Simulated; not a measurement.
# Nb: geometry relaxation

The run: geometry relaxation of Nb (1 atom in the cell). Method and program: DFT PBEsol, scalar-relativistic, plane waves, PAW, no spin polarisation.

The structure derives from an entry of the Crystallography Open Database. It belongs to a series of runs on one base structure; here: relaxed again under DFT PBEsol, scalar-relativistic, plane waves, PAW. Figures and captions count atoms from 1; the log counts them from 0 in places.

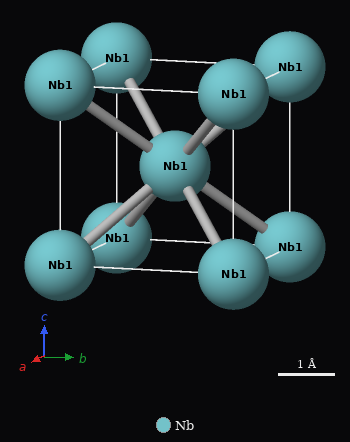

Figure 1. The structure as given in the input (ball-and-stick view of the cell 2 times as large as that of the calculation, set on its symmetry axes, seen slightly off an axis; atoms are numbered from 1 in the order of the input). An atom can appear more than once, as a periodic image.

**The input**
```yaml
crystal:
  lattice:
    - [-1.6555580008, 1.6555580008, 1.6555580008]
    - [1.6555580008, -1.6555580008, 1.6555580008]
    - [1.6555580008, 1.6555580008, -1.6555580008]
  atoms:
    - { symbol: Nb, position: [0.0, 0.0, 0.0] }
basis:
  ecutwfc: 420
kpoints:
  mp_grid: { grid: [18, 18, 18] }
hamiltonian:
  xc: pbesol
scf:
  occupations: { method: gaussian, width: 0.1 }
output:
  forces: true
  stress: true
  eigenvalues: true
  write_density: true
  write_potential: true
  elf: true
  volumetric_format: npy
relax:
  adjacent_minimum: "off"
  f_tol: 0.005
  max_steps: 50
  cell: { stress_tol: 0.05 }
```

Run on 1 thread of Arm Neoverse V2, 24 GiB of memory available, shared host.

Launched with:
```bash
dft run input.yaml --threads 1 --pin off --max-ram 2560MiB --backend cpu --events-out ev --progress --plain --runs-dir out
```

**The program's output**
```
Engine: dft, aarch64-unknown-linux-gnu
Pseudopotentials: kind: paw
Pseudopotential: Nb, paw, valence charge 13, recommended cutoff 420 eV (normal), Nb.paw
Functional definition: PBEsol
  exchange = pbesol_x
  correlation = pbesol_c
Crystal: 1 atoms, lattice volume = 18.151 Å³
Basis set: ecut = 420 eV, 369 PW (Γ), exchange–correlation on 40×40×40 points (8 copies of the dense FFT grid, shifted against one another)
Bands: 11, of which v1, the nominal top of the filled ones, is band 7 counted from 1 (6 counted from 0)
Symmetry: 48 space group operations
Space group: Im-3m (ITA 229), of the structure as read, at distance tolerance 2.6e-5 Å
k-points: 195 of 5832
Non-local potential: Nb, projectors of the file, l = 0: 3, l = 1: 2, l = 2: 2, l = 3: 1
PAW form: soft (Blöchl's): semilocal exchange-correlation on the pseudo side does not see the compensation charge
PAW frozen core: Nb, regenerated for the run's functional, and the local potential with it (the file was generated under x = pbe(κ = 0.804, μ = 0.2195149727645171), c = pbe(β = 0.06672455060314922))
PAW one-centre angular grid: Nb, 590 points (default); XC on 64 Gauss nodes
Initial density: superposition of atomic densities (neutral atoms: chi_scale 0, normalization atom), corrected by the library's trained network
Initial wavefunctions: pseudopotential atomic-orbital guess
Functional: x = pbesol(κ = 0.804, μ = 0.12345679012345678), c = pbesol(β = 0.046)
SCF iter   1: F=—  HF=-4495.446152 eV  |F-HF|=—  |Δ(HF+E_count)|=         —  Δρ=5.90e-3  dr2=5.63e-3  ethr=1.77e-3  ⟨swp⟩=5.0  Hψ=12305  notcnv=0
preconditioner: auto → none  [metal: Δε(μ)=0.013 eV  Ē_g=7.579 eV  σ=0.100 eV  W_gap=0.07  n_scr=0 (ndim 8)  ℏωp=19.5 eV  f_vac=0.000  D(μ)=1.68/eV (n_scr^D=18)]
SCF iter   2: F=—  HF=-4495.444190 eV  |F-HF|=—  |Δ(HF+E_count)|=   1.96e-3  Δρ=1.92e-3  dr2=2.40e-4  ethr=4.33e-5  ⟨swp⟩=2.2  Hψ=4555  notcnv=0
SCF iter   3: F=—  HF=-4495.444148 eV  |F-HF|=—  |Δ(HF+E_count)|=   4.23e-5  Δρ=7.07e-4  dr2=3.14e-5  ethr=1.85e-6  ⟨swp⟩=1.0  Hψ=2089  notcnv=0
SCF iter   4: F=—  HF=-4495.444145 eV  |F-HF|=—  |Δ(HF+E_count)|=   3.39e-6  Δρ=3.22e-5  dr2=7.30e-8  ethr=2.42e-7  ⟨swp⟩=1.1  Hψ=2164  notcnv=0
iter 5 did not close the SCF: its close was put off for the readings that it lacked (scf_convergence_deferred on its scf_iter line)
SCF iter   5: F=-4495.444145 eV  HF=-4495.444145 eV  |F-HF|=9.04e-10  |Δ(HF+E_count)|=   1.04e-7  Δρ=4.73e-6  dr2=1.47e-9  ethr=5.61e-10  ⟨swp⟩=2.0  Hψ=3291  notcnv=0
SCF iter   6: F=-4495.444145 eV  HF=-4495.444145 eV  |F-HF|=0.00e0  |Δ(HF+E_count)|=  5.26e-10  Δρ=1.83e-7  dr2=1.93e-12  ethr=1.13e-11  ⟨swp⟩=5.0  Hψ=10055  notcnv=0
SCF 1 converged in 6 iterations: F = -4495.444145 eV  dr2 = 1.93e-12
  greatest PAW one-centre occupation: 0.998 electrons in one spin orbital (limit 2), on the Nb atom at site 0 (counted from 0), in its partial waves of l = 0
relax step   1: F+E_penalty+E_count = -4495.44414481 eV  Δ(F+E_penalty+E_count) = +0.000e0 eV  max|allowed force component| = 0.000e0 eV/Å  Δτ_max = 0.0000 Å  P = -5.954 GPa  Ω = 18.151 Å³  (6 SCF iters, accepted)
Crystal: 1 atoms, lattice volume = 16.098 Å³
Basis set: ecut = 420 eV, 321 PW (Γ), exchange–correlation on 40×40×40 points (8 copies of the dense FFT grid, shifted against one another)
Initial density: handed on by an earlier stage of this run
Initial wavefunctions: those handed on with the density
iter 1 solved again at ethr=9.18e-6 eV; its pass at ethr=3.10e-3 eV (dr2=1.19e-3 eV) is discarded
SCF iter   1: F=—  HF=-4495.382143 eV  |F-HF|=—  |Δ(HF+E_count)|=         —  Δρ=4.33e-3  dr2=1.26e-3  ethr=9.18e-6  ⟨swp⟩=1.2  Hψ=17277  notcnv=0
preconditioner: auto → none  [metal: Δε(μ)=0.017 eV  Ē_g=8.478 eV  σ=0.100 eV  W_gap=0.10  n_scr=0 (ndim 8)  ℏωp=20.7 eV  f_vac=0.000  D(μ)=1.39/eV (n_scr^D=18)]
SCF iter   2: F=—  HF=-4495.382637 eV  |F-HF|=—  |Δ(HF+E_count)|=   4.94e-4  Δρ=1.84e-3  dr2=1.68e-4  ethr=9.18e-6  ⟨swp⟩=2.1  Hψ=3152  notcnv=0
SCF iter   3: F=—  HF=-4495.382864 eV  |F-HF|=—  |Δ(HF+E_count)|=   2.27e-4  Δρ=3.92e-4  dr2=9.27e-6  ethr=1.29e-6  ⟨swp⟩=1.0  Hψ=2145  notcnv=0
SCF iter   4: F=—  HF=-4495.382872 eV  |F-HF|=—  |Δ(HF+E_count)|=   7.84e-6  Δρ=2.98e-5  dr2=2.98e-8  ethr=7.69e-10  ⟨swp⟩=6.6  Hψ=13483  notcnv=0
SCF iter   5: F=-4495.382872 eV  HF=-4495.382872 eV  |F-HF|=1.00e-9  |Δ(HF+E_count)|=   1.78e-9  Δρ=6.97e-6  dr2=1.99e-9  ethr=2.29e-10  ⟨swp⟩=4.8  Hψ=10455  notcnv=0
SCF 2 converged in 5 iterations: F = -4495.382872 eV  dr2 = 1.99e-9
relax step   2: F+E_penalty+E_count = -4495.38287214 eV  Δ(F+E_penalty+E_count) = +6.127e-2 eV  max|allowed force component| = 0.000e0 eV/Å  Δτ_max = 0.0000 Å  P = +17.606 GPa  Ω = 16.098 Å³  energy of the carried Pulay correction = +2.814e-4 eV  (5 SCF iters, dr2 threshold 1.00e-7 eV, rejected (line search))
Crystal: 1 atoms, lattice volume = 17.584 Å³
iter 1 solved again at ethr=7.65e-6 eV; its pass at ethr=3.10e-3 eV (dr2=9.94e-4 eV) is discarded
SCF iter   1: F=—  HF=-4495.455725 eV  |F-HF|=—  |Δ(HF+E_count)|=         —  Δρ=3.25e-3  dr2=9.10e-4  ethr=7.65e-6  ⟨swp⟩=1.0  Hψ=16379  notcnv=0
preconditioner: auto → none  [metal: Δε(μ)=0.028 eV  Ē_g=7.802 eV  σ=0.100 eV  W_gap=0.15  n_scr=0 (ndim 8)  ℏωp=19.8 eV  f_vac=0.000  D(μ)=1.58/eV (n_scr^D=18)]
SCF iter   2: F=—  HF=-4495.455957 eV  |F-HF|=—  |Δ(HF+E_count)|=   2.32e-4  Δρ=1.31e-3  dr2=9.36e-5  ethr=7.00e-6  ⟨swp⟩=2.9  Hψ=3277  notcnv=0
SCF iter   3: F=—  HF=-4495.456089 eV  |F-HF|=—  |Δ(HF+E_count)|=   1.32e-4  Δρ=3.60e-4  dr2=7.92e-6  ethr=7.20e-7  ⟨swp⟩=1.0  Hψ=2145  notcnv=0
SCF iter   4: F=—  HF=-4495.456097 eV  |F-HF|=—  |Δ(HF+E_count)|=   8.60e-6  Δρ=1.67e-5  dr2=1.09e-8  ethr=6.09e-8  ⟨swp⟩=2.0  Hψ=3206  notcnv=0
SCF iter   5: F=—  HF=-4495.456098 eV  |F-HF|=—  |Δ(HF+E_count)|=   4.79e-7  Δρ=2.14e-6  dr2=2.81e-10  ethr=8.35e-11  ⟨swp⟩=3.0  Hψ=3424  notcnv=0
SCF iter   6: F=-4495.456098 eV  HF=-4495.456098 eV  |F-HF|=3.64e-12  |Δ(HF+E_count)|=  9.82e-11  Δρ=3.41e-7  dr2=6.49e-12  ethr=1.00e-12  ⟨swp⟩=5.0  Hψ=7642  notcnv=0
SCF 3 converged in 6 iterations: F = -4495.456098 eV  dr2 = 6.49e-12
relax step   3: F+E_penalty+E_count = -4495.45609759 eV  Δ(F+E_penalty+E_count) = -1.195e-2 eV  max|allowed force component| = 0.000e0 eV/Å  Δτ_max = 0.0000 Å  P = -0.634 GPa  Ω = 17.584 Å³  energy of the carried Pulay correction = +7.442e-5 eV  (6 SCF iters, accepted)
Crystal: 1 atoms, lattice volume = 17.522 Å³
iter 1 solved again at ethr=7.25e-9 eV; its pass at ethr=3.10e-3 eV (dr2=9.42e-7 eV) is discarded
SCF iter   1: F=—  HF=-4495.456228 eV  |F-HF|=—  |Δ(HF+E_count)|=         —  Δρ=1.30e-4  dr2=1.20e-6  ethr=7.25e-9  ⟨swp⟩=2.9  Hψ=15614  notcnv=0
preconditioner: auto → none  [metal: Δε(μ)=0.013 eV  Ē_g=7.817 eV  σ=0.100 eV  W_gap=0.07  n_scr=0 (ndim 8)  ℏωp=19.8 eV  f_vac=0.000  D(μ)=1.57/eV (n_scr^D=18)]
SCF iter   2: F=—  HF=-4495.456229 eV  |F-HF|=—  |Δ(HF+E_count)|=   7.99e-7  Δρ=5.76e-5  dr2=1.96e-7  ethr=7.25e-9  ⟨swp⟩=2.0  Hψ=3164  notcnv=0
SCF iter   3: F=-4495.456229 eV  HF=-4495.456229 eV  |F-HF|=8.83e-10  |Δ(HF+E_count)|=   1.98e-7  Δρ=1.12e-5  dr2=1.01e-8  ethr=7.69e-10  ⟨swp⟩=7.1  Hψ=10507  notcnv=0
SCF 4 converged in 3 iterations: F = -4495.456229 eV  dr2 = 1.01e-8
relax step   4: F+E_penalty+E_count = -4495.45622939 eV  Δ(F+E_penalty+E_count) = -1.318e-4 eV  max|allowed force component| = 0.000e0 eV/Å  Δτ_max = 0.0000 Å  P = +0.002 GPa  Ω = 17.522 Å³  energy of the carried Pulay correction = +8.278e-5 eV  (3 SCF iters, dr2 threshold 1.00e-7 eV, accepted)
Initial wavefunctions: pseudopotential atomic-orbital guess (no wavefunctions were taken with the density)
iter 1 solved again at ethr=1.97e-8 eV; its pass at ethr=3.10e-3 eV (dr2=2.57e-6 eV) is discarded
SCF iter   1: F=—  HF=-4495.456148 eV  |F-HF|=—  |Δ(HF+E_count)|=         —  Δρ=4.09e-5  dr2=5.02e-8  ethr=1.97e-8  ⟨swp⟩=3.0  Hψ=18772  notcnv=0
SCF iter   2: F=—  HF=-4495.456148 eV  |F-HF|=—  |Δ(HF+E_count)|=   6.13e-7  Δρ=1.88e-5  dr2=7.27e-9  ethr=3.86e-10  ⟨swp⟩=2.0  Hψ=3408  notcnv=0
SCF iter   3: F=—  HF=-4495.456148 eV  |F-HF|=—  |Δ(HF+E_count)|=   7.53e-9  Δρ=3.71e-6  dr2=3.03e-10  ethr=5.59e-11  ⟨swp⟩=2.0  Hψ=3385  notcnv=0
SCF iter   4: F=-4495.456148 eV  HF=-4495.456148 eV  |F-HF|=1.46e-11  |Δ(HF+E_count)|=  4.58e-10  Δρ=5.81e-7  dr2=9.10e-12  ethr=1.00e-12  ⟨swp⟩=3.7  Hψ=9325  notcnv=0
SCF 5 converged in 4 iterations: F = -4495.456148 eV  dr2 = 9.10e-12
relax step   5: F+E_penalty+E_count = -4495.45614830 eV  Δ(F+E_penalty+E_count) = +8.109e-5 eV  max|allowed force component| = 0.000e0 eV/Å  Δτ_max = 0.0000 Å  P = +0.002 GPa  Ω = 17.522 Å³  stress off target by 2.02e-3 GPa  SCF on the basis re-selected at this cell (its energy is not comparable with the rows above)  (4 SCF iters)
```

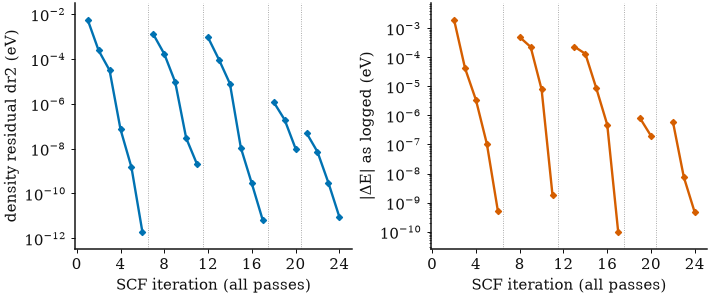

Figure 2. Convergence of the self-consistent field: density residual dr2 and size of the energy change against the SCF iteration. The dotted lines part the SCF passes of the relaxation: geometry steps, rejected trials and re-solves on a re-selected basis. The 5 passes take 3 to 6 iterations each, 24 in all.

```
basis re-selected at this cell: Δ(F+E_penalty+E_count) = +8.109e-5 eV, ΔP = -0.000 GPa vs the last step (what re-selecting the basis moved, of the pressure what is left beyond the Pulay correction that the steps carried, after the strain that the cell walked since its last selection, with what the two solves' SCF thresholds leave and, on support functions, any second-order correction that the steps lacked; it is no measure of the basis error at this ecutwfc). This SCF's stress stands 2.02e-3 GPa from its target on what of the cell is left free (relax.cell.stress_tol is 5.00e-2 GPa) and its largest allowed force component is 0.00e0 eV/Å (relax.f_tol is 5.00e-3 eV/Å): within both
SCF converged after 4 iterations
Free energy (F): -4495.456148 eV
Harris-Foulkes:  -4495.456148 eV  (|F-HF|=1.46e-11)
Internal energy: -4495.448282 eV  (E = F + TS)
E sigma→0 (E₀):  -4495.452215 eV
Entropy (-TS):   -0.007867 eV (-7.867 meV/atom)
Fermi energy:    18.200976 eV
--- Per-component energies (eV) ---
  E_band       = -60.980660
  E_kinetic    = 396.094786
  E_local      = -678.464810  (includes V_loc(G=0)·N_el)
  E_nonlocal   = 121.813212
  E_hartree    = 210.836447
  E_xc         = -174.863386
  E_vxc        = -213.014399  (∫ρ·V_xc dr)
  E_paw        = -3017.887587  (= ΣΔE_a)
  E_vpaw       = -109.082346  (= ΣTr[D̂ρ^β])
  E_aug_tail   = 0.000006  (compensation charges beyond the density's cutoff)
  E_ewald      = -1353.165658
  E_core_change = 0.188709  (= ΣΔE_core)
  E_smearing   = -0.007867  (= −TS)
  E_closure    = -0.000000  (closes the sum)
  Σ components = -4495.456148   (vs F -4495.456148, Δ=0.00e0)
--- Forces (eV/Å), atoms counted from 1 ---
  atom   1  Nb    -0.00000000     0.00000000    -0.00000000
  max |Σ_I F_I| component: 5.75e-32 eV/Å
--- Stress (GPa, compression-positive) ---
        0.002021      -0.000000       0.000000
       -0.000000       0.002021       0.000000
       -0.000000       0.000000       0.002021
  P = ⅓ Tr σ = 0.0020 GPa (0.020 kbar)
--- Band table (eV; the first three rows and the last of 195) ---
  k-point 0: bands = ["-35.9972", "-11.2658", "-11.2658", "-11.2658", "12.2291", "18.5669", "18.5669", "18.5669", "21.5688", "21.5688", "32.4070"]
  k-point 1: bands = ["-35.9890", "-11.3147", "-11.2805", "-11.2662", "12.3616", "18.4839", "18.5480", "18.6941", "21.4370", "21.5685", "32.5183"]
  k-point 2: bands = ["-35.9654", "-11.4539", "-11.3227", "-11.2675", "12.7402", "18.2549", "18.4676", "19.0710", "21.1572", "21.5744", "32.7975"]
  k-point 194: bands = ["-35.5258", "-12.2824", "-12.2824", "-12.2824", "14.3116", "14.3116", "24.0422", "24.0422", "24.0422", "27.4912", "27.4912"]
--- Relaxed structure (4 steps of the walk, 3 accepted, 1 SCFs on fresh bases) ---
  F+E_penalty+E_count = -4495.45614830 eV   max|allowed force component| = 0.000e0 eV/Å   (the final SCF, on the basis selected at the relaxed cell)
  cell:  # Å, volume = 17.5215 Å³
    - [-1.6362040432134162, 1.6362040432134162, 1.6362040432134162]
    - [1.6362040432134162, -1.6362040432134162, 1.6362040432134162]
    - [1.6362040432134162, 1.6362040432134162, -1.6362040432134162]
  atoms:
    - { symbol: Nb, position: [0.0, 0.0, 0.0] }
```

**Trajectory as extended XYZ (Å, eV, eV/Å), 5 frames, from step=1 to step=5**
```
1
Lattice="-1.6556 1.6556 1.6556 1.6556 -1.6556 1.6556 1.6556 1.6556 -1.6556" Properties=species:S:1:pos:R:3:forces:R:3 step=1 energy=-4495.44415 pressure_GPa=-5.95
Nb    0.0000    0.0000    0.0000    0.0000   0.0000   0.0000
1
Lattice="-1.5906 1.5906 1.5906 1.5906 -1.5906 1.5906 1.5906 1.5906 -1.5906" Properties=species:S:1:pos:R:3:forces:R:3 step=2 energy=-4495.38287 pressure_GPa=17.61 accepted=F
Nb    0.0000    0.0000    0.0000    0.0000   0.0000   0.0000
1
Lattice="-1.6381 1.6381 1.6381 1.6381 -1.6381 1.6381 1.6381 1.6381 -1.6381" Properties=species:S:1:pos:R:3:forces:R:3 step=3 energy=-4495.45610 pressure_GPa=-0.63
Nb    0.0000    0.0000    0.0000    0.0000   0.0000   0.0000
1
Lattice="-1.6362 1.6362 1.6362 1.6362 -1.6362 1.6362 1.6362 1.6362 -1.6362" Properties=species:S:1:pos:R:3:forces:R:3 step=4 energy=-4495.45623 pressure_GPa=0.00
Nb    0.0000    0.0000    0.0000    0.0000   0.0000   0.0000
1
Lattice="-1.6362 1.6362 1.6362 1.6362 -1.6362 1.6362 1.6362 1.6362 -1.6362" Properties=species:S:1:pos:R:3:forces:R:3 step=5 energy=-4495.45615 pressure_GPa=0.00
Nb    0.0000    0.0000    0.0000    0.0000   0.0000   0.0000
```

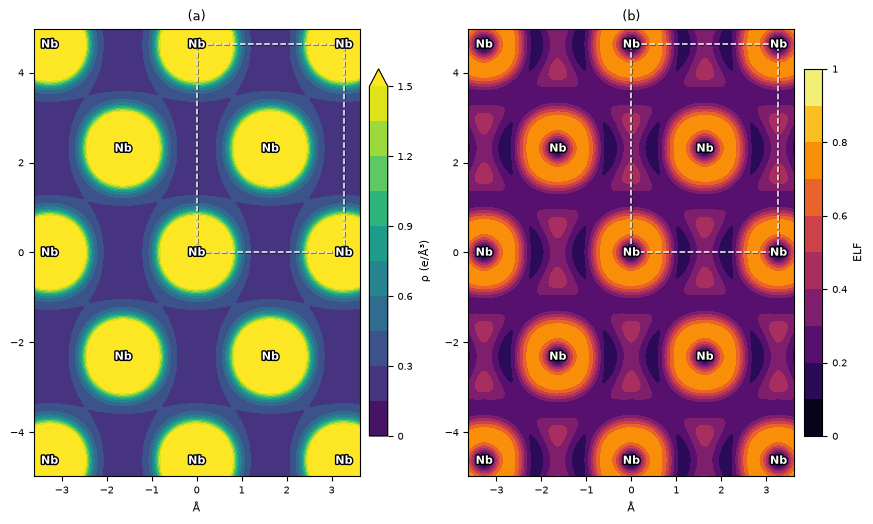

Figure 3. (a) valence pseudo-density; (b) electron localisation function on the (011̄) plane of the conventional cell. Atoms in the plane: Nb. Nb–Nb (2.83 Å): the density is about 0.3 e/Å³ at the midpoint; the ELF is about 0.25 at the midpoint (no localised pair between them). Away from the nuclei the density in this plane falls to 0.21 e/Å³ at its lowest. The strong features right at Nb lie inside the PAW spheres (semicore, d or f shells) and say nothing about bonding. In a PAW calculation such maps are meaningful between the atoms, not at the nuclei.

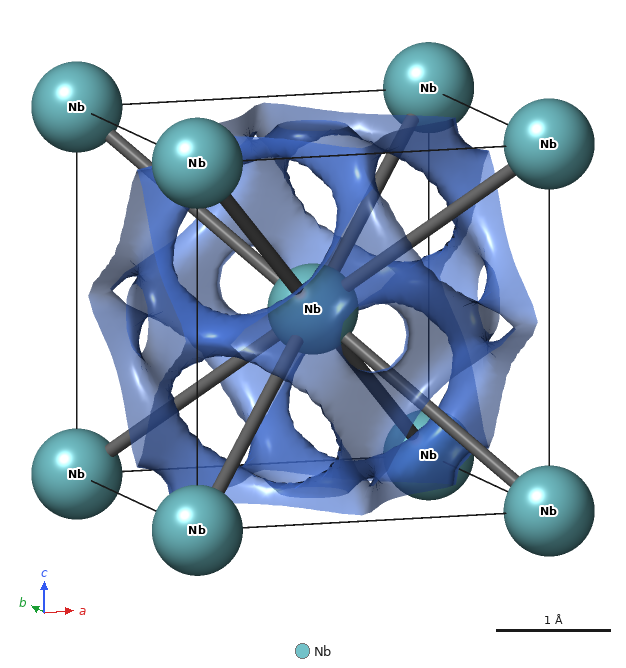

Figure 4. Isosurface of the electron localisation function at 0.4 (blue), seen slightly off an axis. Only the valence region is drawn (cores and ρ < 0.01 e/Å³ removed). Sticks mark near contacts. The outline is the cell set on symmetry axes. The ELF exceeds this value in one network that runs through the whole crystal, counted in one cell of 2 atoms. Profiles from the grid: Nb–Nb (2.83 Å): the ELF is about 0.25 at the midpoint; no shared electron pair.

**Summary**

- outcome: converged
- space group (tolerance 0.01 Å): Im-3m (229)
- electrons treated: 13
- free energy: −4495.4561 eV
- Fermi energy: 18.201 eV
- gap on the k-point mesh: none (metallic)
- pressure: 0.00 GPa
- final volume: 17.52 Å³
- largest force (length of the vector) at the end: under 0.001 eV/Å
- final cell: a = 2.834 Å, b = 2.834 Å, c = 2.834 Å, α = 109.47°, β = 109.47°, γ = 109.47°
- wall time: 10 s
- peak memory: 0.32 GiB
